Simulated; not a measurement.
# Atomic motion in the optical modes of Se

Selenium (Se), trigonal, space group P3₁21 (No. 152), a = 3.942 Å and c = 5.120 Å. The arrows show how the atoms move in three of the vibrations at the zone centre; half a period later all arrows turn round. Modes computed with LDA by linear response (a plane-wave cutoff of 1170 eV and 6 × 6 × 4 k-points).

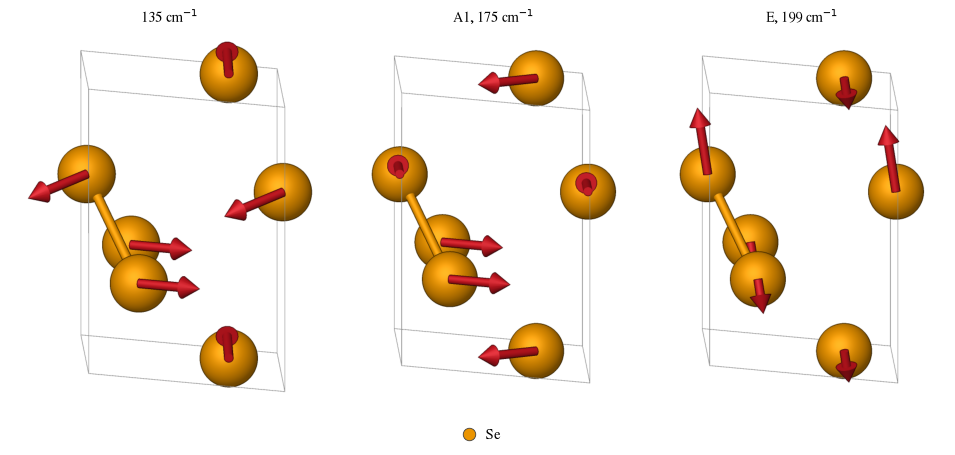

The mode at 135 cm⁻¹ is twofold, so the motion can also point elsewhere. It is active in infrared absorption and Raman scattering. The A1 mode at 175 cm⁻¹. It is seen in Raman scattering. The E mode at 199 cm⁻¹ is twofold, so the motion can also point elsewhere. It is active in infrared absorption and Raman scattering.

Run time: 19 min on 8 threads of Arm Neoverse V2, shared host (DFPT phonons and Raman tensors, LDA, Se, 3 atoms, k-mesh 6×6×4, cutoff 1170.1 eV).
